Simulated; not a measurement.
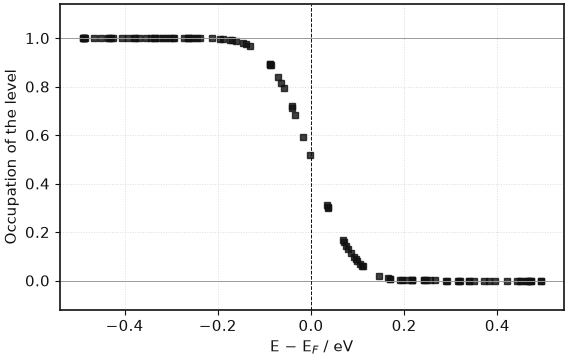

Occupations of the one-electron levels of the k mesh against their energy, from a run on TePt, space group R-3m (No. 166), 4 atoms in the cell, with the program.

> Name the smearing function and its width.

Gaussian smearing with a width of 0.1 eV. The occupations stay between 0 and 1 and die off fast, as an error function; the slope at the Fermi level is 1/(√π × width).

Run time: the run behind this (4 atoms in its input) took 5.7 min of wall time on one thread of Arm Neoverse V1. The host was shared, and the program was a development build.
